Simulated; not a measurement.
## Charge state −1 of H_O in MgO (Fm-3m)

One charge state (−1) of a hydrogen on a lattice site in MgO (Fm-3m), run in a cell of 54 host atoms with 1 O taken out and 1 H put in.

Main program and level: unnamed code; plane-wave PAW DFT, PBEsol; relaxation and single points of a defect supercell at fixed charge in a uniform background.

## 1. The structure

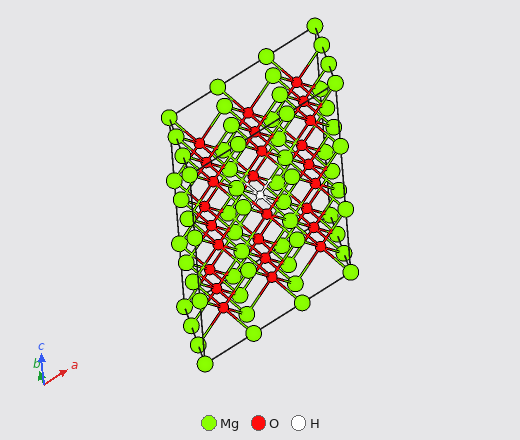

The starting structure, seen slightly off an axis (magnesium green, oxygen red, hydrogen white). Bonds to atoms that aren't drawn are left out. Some periodic images of atoms are drawn too.

The cell holds 54 atoms: 27 Mg, 26 O and 1 H. Its edges and angles: a = 8.941 Å, b = 8.941 Å, c = 8.941 Å, α = 60.0°, β = 60.0°, γ = 60.0°. It derives from MgO (space group Fm-3m). Nearest the centre at fractional (0.500, 0.500, 0.500): H28 at 0.00 Å, Mg29 at 2.11 Å, Mg35 at 2.11 Å, Mg51 at 2.11 Å, Mg47 at 2.11 Å, Mg45 at 2.11 Å, Mg33 at 2.11 Å, O12 at 2.98 Å. The cell carries charge −1.

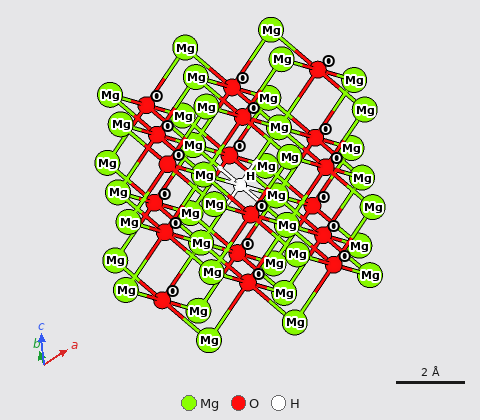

The atoms within 5 Å of the centre.

Coordinates:

```xyz
54
Lattice="0.0000 6.3223 6.3223 6.3223 0.0000 6.3223 6.3223 6.3223 0.0000" Properties=species:S:1:pos:R:3 pbc="T T T"
Mg    0.0000    0.0000    0.0000
O     2.1074    2.1074    2.1074
Mg    2.1074    2.1074    0.0000
O     4.2149    4.2149    2.1074
Mg    4.2149    4.2149    0.0000
O     6.3223    6.3223    2.1074
Mg    2.1074    0.0000    2.1074
O     4.2149    2.1074    4.2149
Mg    4.2149    2.1074    2.1074
O     6.3223    4.2149    4.2149
Mg    6.3223    4.2149    2.1074
O     8.4297    6.3223    4.2149
Mg    4.2149    0.0000    4.2149
O     6.3223    2.1074    6.3223
Mg    6.3223    2.1074    4.2149
O     8.4297    4.2149    6.3223
Mg    8.4297    4.2149    4.2149
O    10.5372    6.3223    6.3223
Mg    0.0000    2.1074    2.1074
O     2.1074    4.2149    4.2149
Mg    2.1074    4.2149    2.1074
O     4.2149    6.3223    4.2149
Mg    4.2149    6.3223    2.1074
O     6.3223    8.4297    4.2149
Mg    2.1074    2.1074    4.2149
O     4.2149    4.2149    6.3223
Mg    4.2149    4.2149    4.2149
H     6.3223    6.3223    6.3223
Mg    6.3223    6.3223    4.2149
O     8.4297    8.4297    6.3223
Mg    4.2149    2.1074    6.3223
O     6.3223    4.2149    8.4297
Mg    6.3223    4.2149    6.3223
O     8.4297    6.3223    8.4297
Mg    8.4297    6.3223    6.3223
O    10.5372    8.4297    8.4297
Mg    0.0000    4.2149    4.2149
O     2.1074    6.3223    6.3223
Mg    2.1074    6.3223    4.2149
O     4.2149    8.4297    6.3223
Mg    4.2149    8.4297    4.2149
O     6.3223   10.5372    6.3223
Mg    2.1074    4.2149    6.3223
O     4.2149    6.3223    8.4297
Mg    4.2149    6.3223    6.3223
O     6.3223    8.4297    8.4297
Mg    6.3223    8.4297    6.3223
O     8.4297   10.5372    8.4297
Mg    4.2149    4.2149    8.4297
O     6.3223    6.3223   10.5372
Mg    6.3223    6.3223    8.4297
O     8.4297    8.4297   10.5372
Mg    8.4297    8.4297    8.4297
O    10.5372   10.5372   10.5372
```

The host's dielectric constants go in as inputs: 3.24 for the electrons alone, 10.37 with the ions, from a response run on this crystal (DFPT, PBEsol) at that run's own cell.

The cell's shortest repeat is 8.9 Å.

## 2. Relaxing the atoms, PBEsol

Each atom starts 0.05 Å or so off its site in a random direction: a symmetric start keeps its symmetry, and would miss off-centre moves and Jahn–Teller distortions. Forces are taken at the zone centre alone. The cell holds 1 electron more than the neutral one, with a uniform background that keeps it neutral on the whole.

The input, qm1.relax_smeared/input.yaml:

```yaml
crystal:
  lattice:
    - [0.0, 2.10743285, 2.10743285]
    - [2.10743285, 0.0, 2.10743285]
    - [2.10743285, 2.10743285, 0.0]
  atoms:
    - { symbol: Mg, position: [0.0, 0.0, 0.0] }
    - { symbol: O, position: [0.5, 0.5, 0.5] }
  supercell: [3, 3, 3]
  defects: [{ substitution: { at: 27, symbol: H } }]
total_charge: -1
basis:
  ecutwfc: 420
  xc_grid: 2
hamiltonian:
  xc: pbesol
  pseudopotentials: { kind: paw, paw: { folder: soft_1 }, xc_functional: pbe }
kpoints:
  mp_grid: { grid: [1, 1, 1] }
scf:
  occupations: { method: fermi_dirac, width: 0.01 }
  max_iter: 100
output:
  forces: true
  charged_corrections: { epsilon: 3.24, static_epsilon: 10.37 }
relax:
  f_tol: 0.01
  max_steps: 80
  random_displacement: { amplitude: 0.05, seed: 9508 }
checkpoint:
  write: "../qm1.relax_smeared.run"
  compress: false
  write_wavefunctions: true
  write_every: 100000
```

Run with:

```sh
$ dft run input.yaml --threads 4 --pin off --max-ram 7536MiB --backend cpu --events-out ev --progress --plain --runs-dir out
```

Numbers of over 12 decimals in the logs are rounded to 6 here.

What it wrote:

```text
[... repeated set-up lines and file paths are left out, and long positions are rounded to six places ...]
Engine: dft, aarch64-unknown-linux-gnu
Pseudopotentials: kind: paw
Pseudopotential: Mg, paw, valence charge 10, recommended cutoff 420 eV (normal), soft_1/Mg.paw
Pseudopotential: O, paw, valence charge 6, recommended cutoff 420 eV (normal), soft_1/O.paw
Pseudopotential: H, paw, valence charge 1, recommended cutoff 420 eV (normal), soft_1/H.paw
Functional definition: PBEsol
  exchange = pbesol_x
  correlation = pbesol_c
Crystal: 54 atoms, lattice volume = 505.423 Å³
Basis set: ecut = 420 eV, 9841 PW (Γ), exchange–correlation on 120×120×120 points (8 copies of the dense FFT grid, shifted against one another)
Bands: 268, of which v1, the nominal top of the filled ones, is band 214 counted from 1 (213 counted from 0)
Symmetry: 1 space group operations
k-points: 1
Non-local potential: Mg, projectors of the file, l = 0: 3, l = 1: 2, l = 2: 1
Non-local potential: O, projectors of the file, l = 0: 2, l = 1: 2, l = 2: 1
Non-local potential: H, projectors of the file, l = 0: 2, l = 1: 1
PAW form: soft (Blöchl's): semilocal exchange-correlation on the pseudo side does not see the compensation charge
PAW frozen core: Mg, regenerated for the run's functional, and the local potential with it (the file was generated under x = pbe(κ = 0.804, μ = 0.219515), c = pbe(β = 0.066725))
PAW frozen core: O, regenerated for the run's functional, and the local potential with it (the file was generated under x = pbe(κ = 0.804, μ = 0.219515), c = pbe(β = 0.066725))
PAW one-centre angular grid: Mg, 110 points (default); XC on 64 Gauss nodes
PAW one-centre angular grid: O, 110 points (default); XC on 64 Gauss nodes
PAW one-centre angular grid: H, 110 points (default); XC on 64 Gauss nodes
Initial density: superposition of atomic densities (chi_scale 0.1, normalization cell, long waves kept (reshape's long-wave potential 0.34 eV rms))
Initial wavefunctions: pseudopotential atomic-orbital guess
Functional: x = pbesol(κ = 0.804, μ = 0.123457), c = pbesol(β = 0.046)
SCF iter   1: F=—  HF=-66282.779674 eV  |F-HF|=—  |Δ(HF+E_count)|=         —  Δρ=6.75e-2  dr2=1.21e1  ethr=3.10e-3  ⟨swp⟩=6.0  Hψ=1042  notcnv=0  defer=34
preconditioner: auto → Resta (q_TF=auto, 2.654 Å⁻¹)  ε∞=3.5  [insulator: Δε(μ)=0.308 eV  Ē_g=15.183 eV  σ=0.010 eV  W_gap=1.00  n_scr=168 (ndim 8)  ℏωp=24.0 eV  f_vac=0.000  D(μ)=0.00/eV (n_scr^D=0)  ε∞_Penn≈3.5]
SCF iter   2: F=—  HF=-66282.064302 eV  |F-HF|=—  |Δ(HF+E_count)|=   7.15e-1  Δρ=3.28e-2  dr2=3.42e0  ethr=2.83e-3  ⟨swp⟩=3.0  Hψ=507  notcnv=0  defer=43
SCF iter   3: F=—  HF=-66282.666688 eV  |F-HF|=—  |Δ(HF+E_count)|=   6.02e-1  Δρ=6.82e-3  dr2=1.80e-1  ethr=7.99e-4  ⟨swp⟩=3.0  Hψ=398  notcnv=0  defer=43
SCF iter   4: F=—  HF=-66282.700457 eV  |F-HF|=—  |Δ(HF+E_count)|=   3.38e-2  Δρ=1.01e-3  dr2=2.96e-3  ethr=4.21e-5  ⟨swp⟩=2.0  Hψ=493  notcnv=0  defer=44
SCF iter   5: F=—  HF=-66282.702573 eV  |F-HF|=—  |Δ(HF+E_count)|=   2.12e-3  Δρ=2.56e-4  dr2=1.69e-4  ethr=6.92e-7  ⟨swp⟩=2.0  Hψ=448  notcnv=0  defer=44
SCF iter   6: F=—  HF=-66282.701722 eV  |F-HF|=—  |Δ(HF+E_count)|=   8.51e-4  Δρ=4.41e-5  dr2=5.40e-6  ethr=3.96e-8  ⟨swp⟩=2.0  Hψ=438  notcnv=0  defer=44
SCF iter   7: F=-66282.701728 eV  HF=-66282.701728 eV  |F-HF|=1.00e-7  |Δ(HF+E_count)|=   6.43e-6  Δρ=7.80e-6  dr2=1.95e-7  ethr=5.84e-10  ⟨swp⟩=4.0  Hψ=701  notcnv=0
SCF 1 converged in 7 iterations: F = -66282.701728 eV  dr2 = 1.95e-7
  greatest PAW one-centre occupation: 1.000 electrons in one spin orbital (limit 2), on the Mg atom at site 48 (counted from 0), in its partial waves of l = 0
relax step   1: F+E_penalty+E_count = -66282.70172802 eV  Δ(F+E_penalty+E_count) = +0.000e0 eV  max|allowed force component| = 2.023e0 eV/Å  Δτ_max = 0.0000 Å  (7 SCF iters, dr2 threshold 2.50e-6 eV, accepted)
[... the SCF cycles and remarks between the steps are left out from here to the last step ...]
relax step   2: F+E_penalty+E_count = -66283.69458799 eV  Δ(F+E_penalty+E_count) = -9.929e-1 eV  max|allowed force component| = 6.195e-1 eV/Å  Δτ_max = 0.1179 Å  (6 SCF iters, dr2 threshold 1.00e-4 eV, accepted)
relax step   3: F+E_penalty+E_count = -66284.05033513 eV  Δ(F+E_penalty+E_count) = -3.557e-1 eV  max|allowed force component| = 2.170e-2 eV/Å  Δτ_max = 0.1140 Å  (5 SCF iters, dr2 threshold 2.40e-5 eV, accepted)
relax step   4: F+E_penalty+E_count = -66284.05033803 eV  Δ(F+E_penalty+E_count) = -2.899e-6 eV  max|allowed force component| = 2.156e-2 eV/Å  Δτ_max = 0.0000 Å  (4 SCF iters, accepted)
SCF iter   1: F=—  HF=-66284.052077 eV  |F-HF|=—  |Δ(HF+E_count)|=         —  Δρ=3.22e-4  dr2=5.27e-4  ethr=7.64e-7  ⟨swp⟩=6.0  Hψ=631  notcnv=0  defer=47
SCF iter   2: F=—  HF=-66284.051959 eV  |F-HF|=—  |Δ(HF+E_count)|=   1.18e-4  Δρ=1.74e-4  dr2=1.46e-4  ethr=1.23e-7  ⟨swp⟩=2.0  Hψ=310  notcnv=0  defer=47
SCF iter   3: F=—  HF=-66284.051914 eV  |F-HF|=—  |Δ(HF+E_count)|=   4.43e-5  Δρ=4.78e-5  dr2=8.39e-6  ethr=3.41e-8  ⟨swp⟩=2.0  Hψ=408  notcnv=0  defer=47
SCF iter   4: F=—  HF=-66284.050906 eV  |F-HF|=—  |Δ(HF+E_count)|=   1.01e-3  Δρ=1.04e-5  dr2=4.96e-7  ethr=1.96e-9  ⟨swp⟩=2.0  Hψ=327  notcnv=0  defer=47
SCF iter   5: F=-66284.050906 eV  HF=-66284.050906 eV  |F-HF|=6.24e-9  |Δ(HF+E_count)|=   9.15e-9  Δρ=2.12e-6  dr2=2.08e-8  ethr=2.34e-11  ⟨swp⟩=4.0  Hψ=883  notcnv=0
SCF 5 converged in 5 iterations: F = -66284.050906 eV  dr2 = 2.08e-8
relax step   5: F+E_penalty+E_count = -66284.05090640 eV  Δ(F+E_penalty+E_count) = -5.684e-4 eV  max|allowed force component| = 2.696e-3 eV/Å  Δτ_max = 0.0084 Å  (5 SCF iters, accepted)
NSCF: frozen V_eff on 1 k-points
the band table was solved once a step of the walk had ended and its energy, with any forces and stress, was formed, with the checks that follow a solve (977 applications of the Hamiltonian). They found nothing against the state; [...]
SCF converged after 5 iterations
Free energy (F): -66284.050906 eV
Harris-Foulkes:  -66284.050906 eV  (|F-HF|=6.24e-9)
Internal energy: -66284.050906 eV  (E = F + TS)
E sigma→0 (E₀):  -66284.050906 eV
Fermi energy:    13.467538 eV
--- Per-component energies (eV) ---
  E_band       = -7954.386791
  E_kinetic    = 6427.742761
  E_local      = -46048.127525  (includes V_loc(G=0)·N_el)
  E_nonlocal   = 6640.566230
  E_hartree    = 15329.471886
  E_xc         = -2635.273241
  E_vxc        = -3395.328701  (∫ρ·V_xc dr)
  E_paw        = -11893.635090  (= ΣΔE_a)
  E_vpaw       = -2238.198230  (= ΣTr[D̂ρ^β])
  E_aug_tail   = 0.017898  (compensation charges beyond the density's cutoff)
  E_ewald      = -34107.320595
  E_core_change = 2.506769  (= ΣΔE_core)
  E_smearing   = -0.000000  (= −TS)
  E_closure    = 0.000000  (closes the sum)
  E_deformation_potential = -18.108072  (in the stress; not in F)
  Σ components = -66284.050906   (vs F -66284.050906, Δ=0.00e0)
--- Forces (eV/Å), atoms counted from 1 ---
  atom   1  Mg     0.00010277     0.00023603     0.00009460
  atom   2  O     -0.00015261    -0.00013396    -0.00023713
  [... 9 atoms left out ...]
  atom  12  O     -0.00116204    -0.00006622     0.00113516
  [... 15 atoms left out ...]
  atom  28  H     -0.00047257     0.00066172     0.00027471
  atom  29  Mg    -0.00007963    -0.00009777     0.00180301
  atom  30  O     -0.00118882    -0.00125153    -0.00004123
  [... 1 atom left out ...]
  atom  32  O     -0.00010196     0.00133226    -0.00139125
  atom  33  Mg    -0.00007039     0.00212272    -0.00003273
  [... 1 atom left out ...]
  atom  35  Mg    -0.00175140     0.00003994     0.00014916
  [... 9 atoms left out ...]
  atom  45  Mg     0.00269584    -0.00000146     0.00012221
  [... 1 atom left out ...]
  atom  47  Mg     0.00006443    -0.00169886     0.00006155
  [... 3 atoms left out ...]
  atom  51  Mg     0.00006451     0.00005293    -0.00231854
  [... 3 atoms left out ...]
  max |Σ_I F_I| component: 4.75e-5 eV/Å
--- Charged-cell corrections in eV (Makov–Payne, q = -1.000 e, ε = 10.370) ---
  F (periodic)     = -66284.050906  (uncorrected; the corrections below are reported, never added to it)
  E_corr1          = +0.251747  (monopole, q²α_M/2εL)
  F Makov-Payne    = -66283.799159  (F + E_corr1; no measured alignment; for a localised charge, not one spread in a band: unchecked)
  no potential alignment in this run, which stands beside a crystal: run the host's input off dft write-host-input, and read the two finished runs by dft place-levels (neither reads a slab, a wire or a sheet, whose cell leaves a vacuum)
--- Band table (eV) ---
  k-point 0: bands = ["-64.2687", "-64.2671", "-64.2671", "-64.2671", [... 260 left out ...] "19.9756", "20.0516", "20.0516", "20.0516"]
--- Relaxed structure (5 steps of the walk, 5 accepted, 0 SCFs on fresh bases) ---
  F+E_penalty+E_count = -66284.05090640 eV   max|allowed force component| = 2.696e-3 eV/Å
  atoms:
    - { symbol: Mg, position: [0.000429, -0.000720, 0.000523] }
    - { symbol: O, position: [0.166965, 0.165824, 0.167068] }
    [... 9 atoms left out ...]
    - { symbol: O, position: [0.171121, 0.499282, 0.829834] }
    [... 15 atoms left out ...]
    - { symbol: H, position: [0.500371, 0.499315, 0.500534] }
    - { symbol: Mg, position: [0.325982, 0.324839, 0.674972] }
    - { symbol: O, position: [0.500427, 0.499282, 0.829834] }
    [... 1 atom left out ...]
    - { symbol: O, position: [0.500424, 0.828594, 0.171219] }
    - { symbol: Mg, position: [0.325978, 0.673729, 0.326084] }
    [... 1 atom left out ...]
    - { symbol: Mg, position: [0.325981, 0.673724, 0.674971] }
    [... 9 atoms left out ...]
    - { symbol: Mg, position: [0.674875, 0.324830, 0.326075] }
    [... 1 atom left out ...]
    - { symbol: Mg, position: [0.674868, 0.324842, 0.674970] }
    [... 3 atoms left out ...]
    - { symbol: Mg, position: [0.674873, 0.673733, 0.326077] }
    [... 3 atoms left out ...]
```

Wall time 11 s (4 threads of Arm Neoverse V2, shared host); peak memory 0.74 GiB.

Step by step:

```tsv
step	energy less that of the first step (eV)	largest force component (eV/Å)
1	0.0000	2.0228
2	-0.9929	0.6195
3	-1.3486	0.0217
4	-1.3486	0.0216
5	-1.3492	0.0027
```

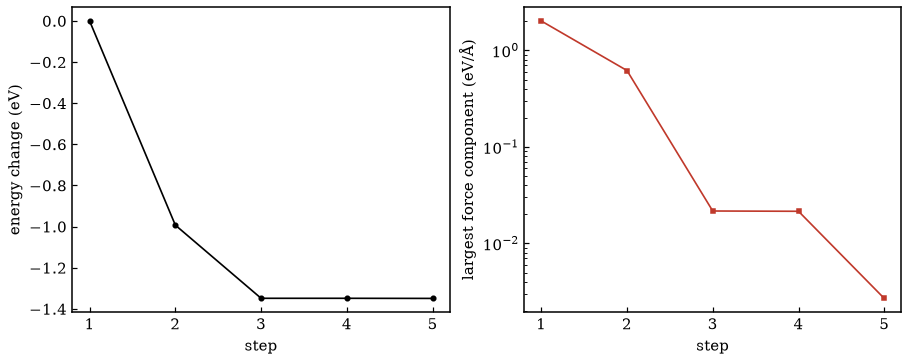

Energy and largest force along the relaxation.

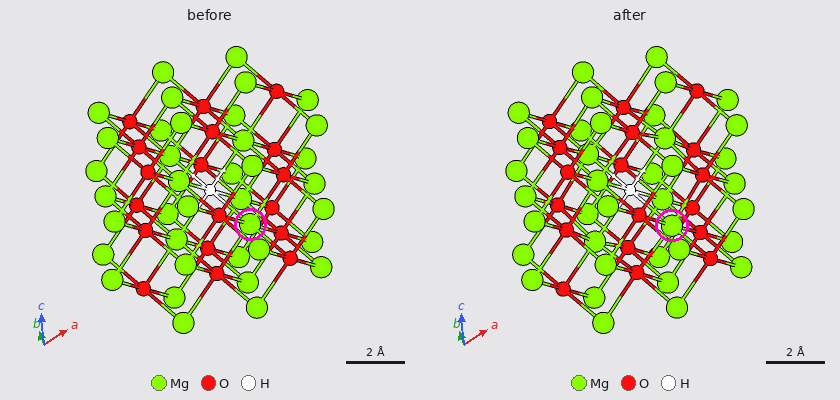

Before and after: the atoms that start within 5 Å of the centre. Mg45, which moves most, is ringed if it is among them.

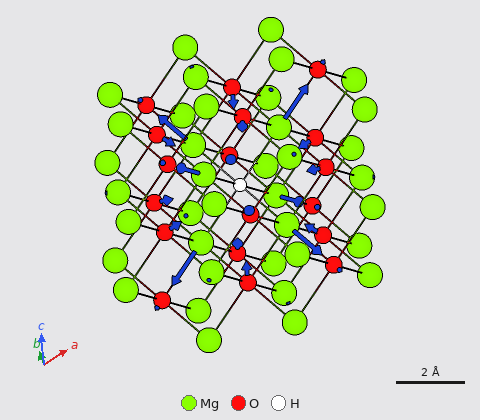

Displacements in the relaxation from the typed sites near the centre, exaggerated, the mean shift taken out; the longest in the cell stands for 0.10 Å.

The atoms that moved most (Å, from the sites as typed, ahead of the random displacement, the mean shift of all atoms taken out):

```tsv
atom	dx	dy	dz	length
Mg45	-0.098	0.000	0.000	0.098
Mg51	0.000	0.000	0.098	0.098
Mg33	0.000	-0.098	0.000	0.098
Mg29	0.000	0.000	-0.098	0.098
Mg47	0.000	0.098	0.000	0.098
Mg35	0.098	0.000	0.000	0.098
O40	0.026	-0.026	0.000	0.036
O26	0.025	0.025	0.000	0.036
```

The largest force component ends at 0.0027 eV/Å, within the tolerance of 0.01 eV/Å. The energy fell by 1.35 eV, counted from the randomly displaced start.

Neighbours of H28 at the end:

```tsv
atom	distance (Å)
Mg33	2.205
Mg35	2.206
Mg29	2.206
Mg51	2.206
Mg47	2.206
Mg45	2.206
O16	2.944
O10	2.944
O12	2.944
O34	2.944
O26	2.944
O32	2.944
O30	2.944
O24	2.944
O22	2.944
O44	2.945
```

[end of part 1 of 2]

[Logs are printed without paths, hosts, clocks, repeated set-up lines and the standing remarks that a program may print on its own settings, such as how far it seeks lower states.]

[Hosts, paths, dates, database ids (printed as entryN), source tags and the programs' standing remarks are cut or masked in the printed files.]

[A defect's name tells the site on which it was built; relaxed atoms can leave that site.]

[For some hosts the program warned that the k-mesh of the response run may be too coarse for force constants and the static dielectric constant; such warnings are not shown here.]
